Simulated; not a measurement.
# C (Fd-3m): V_C-V_C, q = +2

One charge state (+2) of a complex in C (Fd-3m), run in a cell of 128 host atoms with 2 C taken out.

Method: plane-wave PAW DFT, PBEsol; relaxation and single points of a defect supercell at fixed charge in a uniform background.

## Step 1: The starting structure

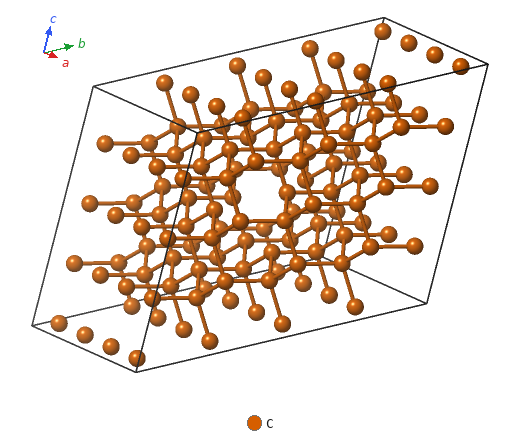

The starting structure, seen slightly off an axis (carbon orange). Bonds to atoms that aren't drawn are left out.

The cell holds 126 atoms: 126 C. Cell: a = 10.052 Å, b = 10.052 Å, c = 10.052 Å, α = 60.0°, β = 60.0°, γ = 60.0°. It derives from C (space group Fd-3m). Nearest the centre at fractional (0.406, 0.531, 0.531): C53 at 1.94 Å, C84 at 1.94 Å, C83 at 1.94 Å, C54 at 1.94 Å, C77 at 1.94 Å, C60 at 1.94 Å, C55 at 2.63 Å, C76 at 2.63 Å. The cell carries charge +2.

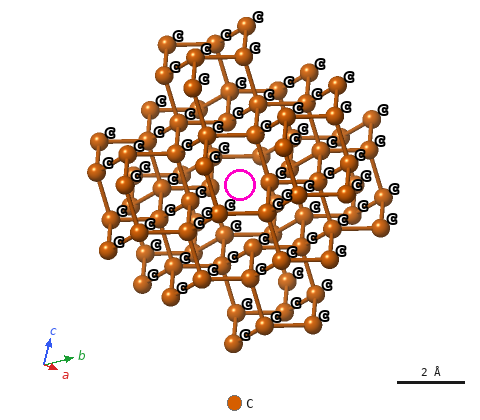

The atoms within 5 Å of the centre. A ring marks the centre wherever it is empty.

The host's dielectric constants go in as inputs: 5.87 for the electrons alone, 5.87 with the ions, from a response run on this crystal (DFPT, PBEsol) at that run's own cell.

The cell's shortest repeat is 10.1 Å.

The run is spin-polarised, with the moment locked to 2 μB.

## Step 2: Relaxing the atoms, PBEsol

Each atom starts 0.05 Å or so off its site in a random direction: a symmetric start keeps its symmetry, and would miss off-centre moves and Jahn–Teller distortions. Forces are taken at one point at (¼, ¼, ¼). The cell holds 2 electrons fewer than the neutral one, with a uniform background that keeps it neutral on the whole. The moment is locked at 2 μB to get this spin state; other moments, where tried, are runs of their own.

Contents of qp2_M2.relax/input.yaml:

```yaml
crystal:
  lattice:
    - [0.0, 7.10752372, 7.10752372]
    - [7.10752372, 0.0, 7.10752372]
    - [7.10752372, 7.10752372, 0.0]
  atoms:
    - { symbol: C, position: [0.0, 0.0, 0.0] }
    - { symbol: C, position: [0.0625, 0.0625, 0.0625] }
[... 13 atom lines left out ...]
    - { symbol: C, position: [0.0625, 0.3125, 0.8125] }
[... 5 atom lines left out ...]
    - { symbol: C, position: [0.0625, 0.5625, 0.5625] }
    - { symbol: C, position: [0.0, 0.5, 0.75] }
    - { symbol: C, position: [0.0625, 0.5625, 0.8125] }
[... 4 atom lines left out ...]
    - { symbol: C, position: [0.0, 0.75, 0.5] }
    - { symbol: C, position: [0.0625, 0.8125, 0.5625] }
    - { symbol: C, position: [0.0, 0.75, 0.75] }
[... 3 atom lines left out ...]
    - { symbol: C, position: [0.25, 0.0, 0.25] }
[... 1 atom line left out ...]
    - { symbol: C, position: [0.25, 0.0, 0.5] }
[... 3 atom lines left out ...]
    - { symbol: C, position: [0.25, 0.25, 0.0] }
[... 4 atom lines left out ...]
    - { symbol: C, position: [0.3125, 0.3125, 0.5625] }
    - { symbol: C, position: [0.25, 0.25, 0.75] }
    - { symbol: C, position: [0.3125, 0.3125, 0.8125] }
    - { symbol: C, position: [0.25, 0.5, 0.0] }
[... 1 atom line left out ...]
    - { symbol: C, position: [0.25, 0.5, 0.25] }
    - { symbol: C, position: [0.3125, 0.5625, 0.3125] }
    - { symbol: C, position: [0.25, 0.5, 0.5] }
    - { symbol: C, position: [0.25, 0.5, 0.75] }
    - { symbol: C, position: [0.3125, 0.5625, 0.8125] }
[... 2 atom lines left out ...]
    - { symbol: C, position: [0.25, 0.75, 0.25] }
    - { symbol: C, position: [0.3125, 0.8125, 0.3125] }
    - { symbol: C, position: [0.25, 0.75, 0.5] }
    - { symbol: C, position: [0.3125, 0.8125, 0.5625] }
    - { symbol: C, position: [0.25, 0.75, 0.75] }
[... 12 atom lines left out ...]
    - { symbol: C, position: [0.5625, 0.3125, 0.3125] }
    - { symbol: C, position: [0.5, 0.25, 0.5] }
    - { symbol: C, position: [0.5625, 0.3125, 0.5625] }
    - { symbol: C, position: [0.5, 0.25, 0.75] }
    - { symbol: C, position: [0.5625, 0.3125, 0.8125] }
[... 2 atom lines left out ...]
    - { symbol: C, position: [0.5, 0.5, 0.25] }
    - { symbol: C, position: [0.5625, 0.5625, 0.3125] }
    - { symbol: C, position: [0.5625, 0.5625, 0.5625] }
    - { symbol: C, position: [0.5, 0.5, 0.75] }
    - { symbol: C, position: [0.5625, 0.5625, 0.8125] }
[... 1 atom line left out ...]
    - { symbol: C, position: [0.5625, 0.8125, 0.0625] }
    - { symbol: C, position: [0.5, 0.75, 0.25] }
    - { symbol: C, position: [0.5625, 0.8125, 0.3125] }
    - { symbol: C, position: [0.5, 0.75, 0.5] }
    - { symbol: C, position: [0.5625, 0.8125, 0.5625] }
[... 13 atom lines left out ...]
    - { symbol: C, position: [0.8125, 0.3125, 0.3125] }
    - { symbol: C, position: [0.75, 0.25, 0.5] }
    - { symbol: C, position: [0.8125, 0.3125, 0.5625] }
[... 4 atom lines left out ...]
    - { symbol: C, position: [0.75, 0.5, 0.25] }
    - { symbol: C, position: [0.8125, 0.5625, 0.3125] }
    - { symbol: C, position: [0.75, 0.5, 0.5] }
[... 10 atom lines left out ...]
    - { symbol: C, position: [0.8125, 0.8125, 0.8125] }
  host:
    repeats: [4, 4, 4]
    atoms:
      - { symbol: C, position: [0.0, 0.0, 0.0] }
      - { symbol: C, position: [0.25, 0.25, 0.25] }
total_charge: 2
basis:
  ecutwfc: 420
  xc_grid: 2
hamiltonian:
  xc: pbesol
  pseudopotentials: { kind: paw, paw: { folder: soft_1 }, xc_functional: pbe }
kpoints:
  mp_grid: { grid: [1, 1, 1], shift: [0.25, 0.25, 0.25] }
magnetization:
  spin_polarized: true
  initial_magnetization: 2
  spin_locking: { lock_magnetization: hard }
scf:
  occupations: { method: fixed }
  max_iter: 80
output:
  forces: true
  charged_corrections:
    epsilon: 5.87
    static_epsilon: 5.87
    defect_position: [0.40625, 0.53125, 0.53125]
relax:
  f_tol: 0.02
  max_steps: 80
  random_displacement: { amplitude: 0.05, seed: 7021 }
checkpoint:
  write: "../qp2_M2.relax.run"
  compress: false
  write_wavefunctions: true
  write_every: 100000
```

The run is started by

```bash
> dft run input.yaml --threads 4 --pin off --max-ram 15073MiB --backend cpu --events-out ev --progress --plain --runs-dir out
```

Numbers of over 12 decimals in the logs are rounded to 6 here.

The log of the run:

```text
[... repeated set-up lines and file paths are left out, and long positions are rounded to six places ...]
Engine: dft, aarch64-unknown-linux-gnu
Pseudopotentials: kind: paw
Pseudopotential: C, paw, valence charge 4, recommended cutoff 420 eV (normal), soft_1/C.paw
Functional definition: PBEsol
  exchange = pbesol_x
  correlation = pbesol_c
Crystal: 126 atoms, lattice volume = 718.100 Å³
Basis set: ecut = 420 eV, 14163 PW (Γ), exchange–correlation on 144×144×144 points (8 copies of the dense FFT grid, shifted against one another)
Bands: 378, of which v1, the nominal top of the filled ones, is band 251 counted from 1 (250 counted from 0)
Symmetry: 1 space group operations
k-points: 1
Non-local potential: C, projectors of the file, l = 0: 2, l = 1: 2, l = 2: 1
PAW form: soft (Blöchl's): semilocal exchange-correlation on the pseudo side does not see the compensation charge
PAW frozen core: C, regenerated for the run's functional, and the local potential with it (the file was generated under x = pbe(κ = 0.804, μ = 0.219515), c = pbe(β = 0.066725))
PAW one-centre angular grid: C, 110 points (default); XC on 64 Gauss nodes
Initial density: superposition of atomic densities (chi_scale 0.1, normalization cell)
Starting moments: Σ|m| = 2 μB on 126 of 126 sites
Initial wavefunctions: pseudopotential atomic-orbital guess
Functional: x = pbesol(κ = 0.804, μ = 0.123457), c = pbesol(β = 0.046)
SCF iter   1: F=—  HF=-31123.818357 eV  |F-HF|=—  |Δ(HF+E_count)|=         —  Δρ=6.95e-2 (↑6.94e-2 ↓6.95e-2)  dr2=9.97e1  dr2_m=1.28e-1  M=2.000 μB ∫|m|=2.001 μB  β_m=0.30  ethr=3.10e-3  ⟨swp⟩=5.0  Hψ=2558  notcnv=0  defer=246
preconditioner: auto → Resta (q_TF=auto, 2.570 Å⁻¹)  ε∞=4.3  [insulator: Δε(μ)=0.130 eV  Ē_g=17.046 eV  n_scr=180 (ndim 8)  ℏωp=31.0 eV  f_vac=0.000  ε∞_Penn≈4.3]
spin=Collinear: Resta preconditioning applied to the charge; magnetization (m = ρ↑ − ρ↓) channel mixes plain (no charge-response kernel on spin).
SCF iter   2: F=—  HF=-31105.738708 eV  |F-HF|=—  |Δ(HF+E_count)|=    1.81e1  Δρ=5.02e-2 (↑5.02e-2 ↓5.01e-2)  dr2=5.18e1  dr2_m=7.84e-2  M=2.000 μB ∫|m|=2.006 μB  β_m=0.65  ethr=3.10e-3  ⟨swp⟩=3.0  Hψ=1280  notcnv=0  defer=248
SCF iter   3: F=—  HF=-31086.077292 eV  |F-HF|=—  |Δ(HF+E_count)|=    1.97e1  Δρ=7.53e-3 (↑7.53e-3 ↓5.34e-3)  dr2=1.25e0  dr2_m=1.75e-2  M=2.000 μB ∫|m|=2.095 μB  β_m=0.63  ethr=3.10e-3  ⟨swp⟩=2.5  Hψ=1153  notcnv=0  defer=250
SCF iter   4: F=—  HF=-31086.032103 eV  |F-HF|=—  |Δ(HF+E_count)|=   4.52e-2  Δρ=3.75e-3 (↑3.75e-3 ↓2.81e-3)  dr2=2.95e-1  dr2_m=4.12e-3  M=2.000 μB ∫|m|=2.080 μB  β_m=0.61  ethr=2.50e-4  ⟨swp⟩=3.5  Hψ=1022  notcnv=0  defer=250
SCF iter   5: F=—  HF=-31086.044555 eV  |F-HF|=—  |Δ(HF+E_count)|=   1.25e-2  Δρ=1.37e-3 (↑1.37e-3 ↓1.15e-3)  dr2=2.75e-2  dr2_m=9.40e-4  M=2.000 μB ∫|m|=2.103 μB  β_m=0.73  ethr=5.88e-5  ⟨swp⟩=2.5  Hψ=604  notcnv=0  defer=250
SCF iter   6: F=—  HF=-31086.059210 eV  |F-HF|=—  |Δ(HF+E_count)|=   1.47e-2  Δρ=6.63e-4 (↑6.63e-4 ↓5.62e-4)  dr2=1.27e-2  dr2_m=4.61e-4  M=2.000 μB ∫|m|=2.123 μB  β_m=0.62  ethr=5.47e-6  ⟨swp⟩=2.5  Hψ=895  notcnv=0  defer=250
SCF iter   7: F=—  HF=-31086.059296 eV  |F-HF|=—  |Δ(HF+E_count)|=   8.59e-5  Δρ=2.09e-4 (↑2.00e-4 ↓2.09e-4)  dr2=8.53e-4  dr2_m=1.34e-4  M=2.000 μB ∫|m|=2.133 μB  β_m=0.64  ethr=2.54e-6  ⟨swp⟩=2.0  Hψ=735  notcnv=0  defer=250
SCF iter   8: F=—  HF=-31086.058730 eV  |F-HF|=—  |Δ(HF+E_count)|=   5.66e-4  Δρ=1.31e-4 (↑1.31e-4 ↓8.75e-5)  dr2=7.41e-5  dr2_m=6.14e-5  M=2.000 μB ∫|m|=2.140 μB  β_m=0.73  ethr=1.70e-7  ⟨swp⟩=2.0  Hψ=980  notcnv=0  defer=249
SCF iter   9: F=—  HF=-31086.058842 eV  |F-HF|=—  |Δ(HF+E_count)|=   1.12e-4  Δρ=8.81e-5 (↑8.81e-5 ↓5.57e-5)  dr2=3.92e-5  dr2_m=2.89e-5  M=2.000 μB ∫|m|=2.148 μB  β_m=0.87  ethr=1.99e-9  ⟨swp⟩=4.0  Hψ=1970  notcnv=0
SCF iter  10: F=—  HF=-31086.058890 eV  |F-HF|=—  |Δ(HF+E_count)|=   4.81e-5  Δρ=5.90e-5 (↑5.90e-5 ↓2.24e-5)  dr2=2.39e-5  dr2_m=9.66e-6  M=2.000 μB ∫|m|=2.155 μB  β_m=0.93  ethr=7.80e-9  ⟨swp⟩=3.0  Hψ=994  notcnv=0  defer=249
SCF iter  11: F=—  HF=-31086.058908 eV  |F-HF|=—  |Δ(HF+E_count)|=   1.75e-5  Δρ=3.29e-5 (↑3.29e-5 ↓1.71e-5)  dr2=1.29e-5  dr2_m=2.64e-6  M=2.000 μB ∫|m|=2.161 μB  β_m=0.91  ethr=4.76e-9  ⟨swp⟩=2.5  Hψ=1016  notcnv=0  defer=249
SCF iter  12: F=—  HF=-31086.058911 eV  |F-HF|=—  |Δ(HF+E_count)|=   3.53e-6  Δρ=1.25e-5 (↑1.25e-5 ↓1.01e-5)  dr2=2.34e-6  dr2_m=5.39e-7  M=2.000 μB ∫|m|=2.164 μB  β_m=0.90  ethr=1.99e-9  ⟨swp⟩=4.0  Hψ=1712  notcnv=0
SCF iter  13: F=—  HF=-31086.058912 eV  |F-HF|=—  |Δ(HF+E_count)|=   7.76e-7  Δρ=1.07e-5 (↑1.07e-5 ↓3.04e-6)  dr2=9.85e-7  dr2_m=2.48e-7  M=2.000 μB ∫|m|=2.164 μB  β_m=0.94  ethr=4.65e-10  ⟨swp⟩=3.0  Hψ=1349  notcnv=0
SCF iter  14: F=-31086.058912 eV  HF=-31086.058912 eV  |F-HF|=5.74e-8  |Δ(HF+E_count)|=   3.06e-7  Δρ=2.25e-6 (↑2.25e-6 ↓1.92e-6)  dr2=9.55e-8  dr2_m=1.26e-8  M=2.000 μB ∫|m|=2.165 μB  ethr=1.96e-10  ⟨swp⟩=3.0  Hψ=1389  notcnv=0
SCF 1 converged in 14 iterations: F = -31086.058912 eV  dr2 = 9.55e-8
  greatest PAW one-centre occupation: 0.663 electrons in one spin orbital (limit 2), on the C atom at site 83 (counted from 0), in its partial waves of l = 0
relax step   1: F+E_penalty+E_count = -31086.05891209 eV  Δ(F+E_penalty+E_count) = +0.000e0 eV  max|allowed force component| = 3.754e0 eV/Å  Δτ_max = 0.0000 Å  (14 SCF iters, dr2 threshold 1.00e-5 eV, accepted)
[... the SCF cycles and remarks between the steps are left out from here to the last step ...]
relax step   2: F+E_penalty+E_count = -31092.96890589 eV  Δ(F+E_penalty+E_count) = -6.910e0 eV  max|allowed force component| = 1.917e0 eV/Å  Δτ_max = 0.1175 Å  (8 SCF iters, dr2 threshold 1.00e-4 eV, accepted)
relax step   3: F+E_penalty+E_count = -31094.59815472 eV  Δ(F+E_penalty+E_count) = -1.629e0 eV  max|allowed force component| = 2.939e-1 eV/Å  Δτ_max = 0.0630 Å  (10 SCF iters, dr2 threshold 1.00e-4 eV, accepted)
relax step   4: F+E_penalty+E_count = -31094.59276508 eV  Δ(F+E_penalty+E_count) = +5.390e-3 eV  max|allowed force component| = 2.950e-1 eV/Å  Δτ_max = 0.0291 Å  (10 SCF iters, dr2 threshold 5.40e-6 eV, rejected (line search))
relax step   5: F+E_penalty+E_count = -31094.61178250 eV  Δ(F+E_penalty+E_count) = -1.363e-2 eV  max|allowed force component| = 2.437e-1 eV/Å  Δτ_max = 0.0145 Å  (12 SCF iters, accepted)
relax step   6: F+E_penalty+E_count = -31094.61601488 eV  Δ(F+E_penalty+E_count) = -4.232e-3 eV  max|allowed force component| = 1.784e-2 eV/Å  Δτ_max = 0.0064 Å  (9 SCF iters, dr2 threshold 3.71e-6 eV, accepted)
iter 1 solved again at ethr=5.44e-12 eV; its pass at ethr=3.10e-3 eV (dr2=2.73e-8 eV) is discarded
SCF iter   1: F=—  HF=-31094.616015 eV  |F-HF|=—  |Δ(HF+E_count)|=         —  Δρ=1.17e-6 (↑1.17e-6 ↓1.05e-6)  dr2=2.73e-8  dr2_m=4.68e-9  M=2.000 μB ∫|m|=2.087 μB  β_m=0.30  ethr=5.44e-12  ⟨swp⟩=1.0  Hψ=1692  notcnv=0  defer=240
iter 2 did not close the SCF: its close was put off for a magnetic moment that had not settled (scf_convergence_deferred on its scf_iter line)
SCF iter   2: F=-31094.616015 eV  HF=-31094.616015 eV  |F-HF|=2.14e-9  |Δ(HF+E_count)|=   1.16e-9  Δρ=8.77e-7 (↑8.77e-7 ↓7.48e-7)  dr2=2.72e-9  dr2_m=3.92e-9  M=2.000 μB ∫|m|=2.087 μB  β_m=0.42  ethr=5.44e-12  ⟨swp⟩=3.0  Hψ=1240  notcnv=0
iter 3 did not close the SCF: its close was put off for a magnetic moment that had not settled (scf_convergence_deferred on its scf_iter line)
SCF iter   3: F=-31094.616015 eV  HF=-31094.616015 eV  |F-HF|=2.55e-9  |Δ(HF+E_count)|=   3.80e-9  Δρ=7.24e-7 (↑7.24e-7 ↓6.08e-7)  dr2=5.96e-10  dr2_m=2.83e-9  M=2.000 μB ∫|m|=2.087 μB  β_m=0.71  ethr=1.00e-12  ⟨swp⟩=1.0  Hψ=1626  notcnv=0
iter 4 did not close the SCF: its close was put off for a magnetic moment that had not settled (scf_convergence_deferred on its scf_iter line)
SCF iter   4: F=-31094.616015 eV  HF=-31094.616015 eV  |F-HF|=5.82e-11  |Δ(HF+E_count)|=   5.63e-9  Δρ=5.77e-7 (↑5.77e-7 ↓4.00e-7)  dr2=1.68e-9  dr2_m=1.42e-9  M=2.000 μB ∫|m|=2.087 μB  β_m=0.85  ethr=1.00e-12  ⟨swp⟩=1.0  Hψ=1753  notcnv=0
SCF iter   5: F=-31094.616015 eV  HF=-31094.616015 eV  |F-HF|=5.60e-10  |Δ(HF+E_count)|=   4.48e-9  Δρ=2.10e-7 (↑2.10e-7 ↓1.45e-7)  dr2=8.18e-10  dr2_m=9.57e-11  M=2.000 μB ∫|m|=2.087 μB  ethr=1.00e-12  ⟨swp⟩=1.0  Hψ=1799  notcnv=0
SCF 7 converged in 5 iterations: F = -31094.616015 eV  dr2 = 8.18e-10
relax step   7: F+E_penalty+E_count = -31094.61601491 eV  Δ(F+E_penalty+E_count) = -3.080e-8 eV  max|allowed force component| = 1.786e-2 eV/Å  Δτ_max = 0.0000 Å  (5 SCF iters, accepted)
NSCF: frozen V_eff on 1 k-points
the band table was solved once a step of the walk had ended and its energy, with any forces and stress, was formed, with the checks that follow a solve (3744 applications of the Hamiltonian). They found nothing against the state; [...]
SCF converged after 5 iterations
Magnetization: 2.0000 μB (252.0000 up, 250.0000 down)
Absolute magnetization: 2.0906 μB (∫|ρ↑−ρ↓|, with the PAW one-centre terms)
Spin contamination: 0.0128 ħ² per cell (⟨S²⟩ above its minimum at these occupations)
Per-site moments (μB) at R_I (Å): [(0.00672329, 0.633581), (0.00569912, 0.633581), (0.00612634, 0.633885), [... 123 left out ...]
Free energy (F): -31094.616015 eV
Harris-Foulkes:  -31094.616015 eV  (|F-HF|=5.60e-10)
Internal energy: -31094.616015 eV  (E = F + TS)
E sigma→0 (E₀):  -31094.616015 eV
Fermi energy:    13.433670 (↑ 13.854391, ↓ 12.666614) eV
--- Per-component energies (eV) ---
  E_band       = 2085.002266
  E_kinetic    = 11264.487599
  E_local      = -7496.890833  (includes V_loc(G=0)·N_el)
  E_nonlocal   = 2891.916369
  E_hartree    = 1884.040867
  E_xc         = -5945.257082
  E_vxc        = -7363.227957  (∫ρ·V_xc dr)
  E_paw        = -12101.844119  (= ΣΔE_a)
  E_vpaw       = -979.367009  (= ΣTr[D̂ρ^β])
  E_aug_tail   = 0.002535  (compensation charges beyond the density's cutoff)
  E_ewald      = -21593.730012
  E_core_change = 2.658661  (= ΣΔE_core)
  E_smearing   = -0.000000  (= −TS)
  E_closure    = 0.000000  (closes the sum)
  E_deformation_potential = 42.935032  (in the stress; not in F)
  Σ components = -31094.616015   (vs F -31094.616015, Δ=0.00e0)
--- Forces (eV/Å), atoms counted from 1 ---
  atom   1  C      0.00252768     0.00263785    -0.00057899
  atom   2  C     -0.00018922    -0.00121888     0.00314291
  [... 50 atoms left out ...]
  atom  53  C      0.00178799     0.00994258    -0.00546842
  atom  54  C      0.00231550    -0.00355046    -0.00324354
  [... 4 atoms left out ...]
  atom  59  C      0.00084179     0.00512411    -0.00507379
  atom  60  C     -0.00215483    -0.00053865     0.01046116
  atom  61  C     -0.00248356    -0.00158080     0.00315312
  [... 15 atoms left out ...]
  atom  77  C      0.00349518     0.00036264    -0.00985415
  [... 5 atoms left out ...]
  atom  83  C      0.00655480     0.00539604    -0.00443954
  atom  84  C      0.00165365    -0.00797124     0.00800386
  atom  85  C      0.00344016    -0.00064640     0.00274716
  [... 5 atoms left out ...]
  atom  91  C     -0.00090019     0.00551896     0.00061310
  [... 35 atoms left out ...]
  max |Σ_I F_I| component: 1.88e-5 eV/Å
--- Charged-cell corrections in eV (Makov–Payne, q = +2.000 e, ε = 5.870) ---
  F (periodic)     = -31094.616015  (uncorrected; the corrections below are reported, never added to it)
  E_corr1          = +1.582420  (monopole, q²α_M/2εL)
  F Makov-Payne    = -31093.033595  (F + E_corr1; no measured alignment; for a localised charge, not one spread in a band: unchecked)
  no potential alignment in this run, which stands beside a crystal: run the host's input off dft write-host-input, and read the two finished runs by dft place-levels (neither reads a slab, a wire or a sheet, whose cell leaves a vacuum)
--- Band table (eV) ---
  k-point 0 ↑: bands = ["-8.2908", "-7.4358", "-6.9032", "-6.8606", [... 370 left out ...] "24.0268", "24.0659", "24.0774", "24.1124"]
  k-point 0 ↓: bands = ["-8.2707", "-7.4161", "-6.8865", "-6.8426", [... 370 left out ...] "24.0566", "24.0961", "24.1090", "24.1338"]
--- Relaxed structure (7 steps of the walk, 6 accepted, 0 SCFs on fresh bases) ---
  F+E_penalty+E_count = -31094.61601491 eV   max|allowed force component| = 1.786e-2 eV/Å
  atoms:
    - { symbol: C, position: [0.000657, 4.420726694077129e-5, 0.000172] }
    - { symbol: C, position: [0.062516, 0.062683, 0.062823] }
    [... 50 atoms left out ...]
    - { symbol: C, position: [0.244880, 0.495557, 0.495531] }
    - { symbol: C, position: [0.243829, 0.500095, 0.761360] }
    [... 4 atoms left out ...]
    - { symbol: C, position: [0.312574, 0.806775, 0.317906] }
    - { symbol: C, position: [0.243768, 0.761127, 0.500253] }
    - { symbol: C, position: [0.312151, 0.810148, 0.564311] }
    [... 15 atoms left out ...]
    - { symbol: C, position: [0.569189, 0.301561, 0.562764] }
    [... 5 atoms left out ...]
    - { symbol: C, position: [0.569180, 0.562661, 0.301523] }
    - { symbol: C, position: [0.568078, 0.567133, 0.567432] }
    - { symbol: C, position: [0.500219, 0.500219, 0.748320] }
    [... 5 atoms left out ...]
    - { symbol: C, position: [0.500192, 0.748087, 0.500408] }
    [... 35 atoms left out ...]
```

The job ended after 4.9 min (4 threads of Arm Neoverse V2, shared host; peak memory 3.2 GiB; 19 min of CPU time).

[end of part 1 of 2]

[Logs are printed without paths, hosts, clocks, repeated set-up lines and the standing remarks that a program may print on its own settings, such as how far it seeks lower states.]

[Hosts, paths, dates, database ids (printed as entryN), source tags and the programs' standing remarks are cut or masked in the printed files.]

[A defect's name tells the site on which it was built; relaxed atoms can leave that site.]

[For some hosts the program warned that the k-mesh of the response run may be too coarse for force constants and the static dielectric constant; such warnings are not shown here.]
